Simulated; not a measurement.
# Magnetic transition of La₂CoMnO₆ from computed couplings

La₂CoMnO₆ (space group P2₁/c, No. 14), a = 5.583 Å, b = 5.552 Å, c = 9.654 Å and β = 125.3°. Exchange couplings were computed with PBEsol+U (a plane-wave cutoff of 420 eV and 6 × 4 × 4 k-points), with U = 3.5 eV on Co d and 4 eV on Mn d, in the ferromagnetic state. A classical Heisenberg model with these couplings (pairs out to 7.9 Å, 576 spins in a periodic cell) was then sampled by Monte Carlo. The order parameter is 1 when all spins follow the pattern of the state that the couplings come from.

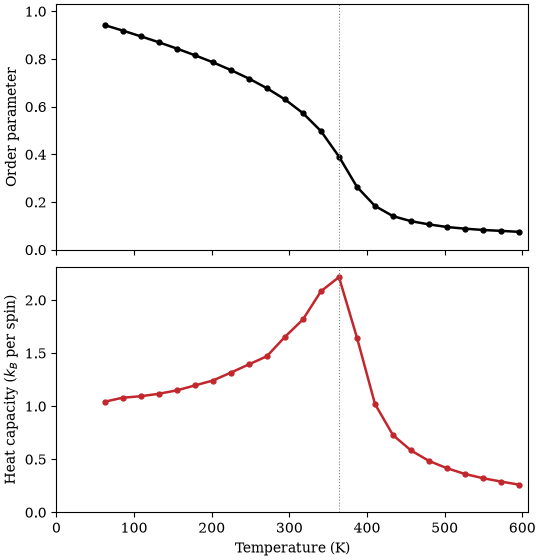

**At what temperature does the order melt in this model?** The heat capacity is highest at 364 K, and the order parameter falls through one half at 340 K.

**Mean-field theory with the same couplings gives 518 K. How far is that from the simulation, and why?** It lies 42 % above the peak. Mean-field theory leaves out fluctuations; the small cell also moves the peak down by a few per cent.

The heat capacity tends to about 1 k_B per spin at low temperature, as it must for classical spins; real, quantum spins freeze out and it goes to zero. This is the order of the calculation; it isn't set against experiment here. The cell is a computed one from the Materials Project, not a measured one.

Cost of the run (SCF, exchange couplings and bands, from a saved state, PBEsol+U, spin-polarised, La2MnCoO6, 20 atoms, k-mesh 6×4×4, cutoff 420 eV): 18 min of wall time on 16 threads of Arm Neoverse V2, shared host. The earlier runs whose files it reads are not counted.
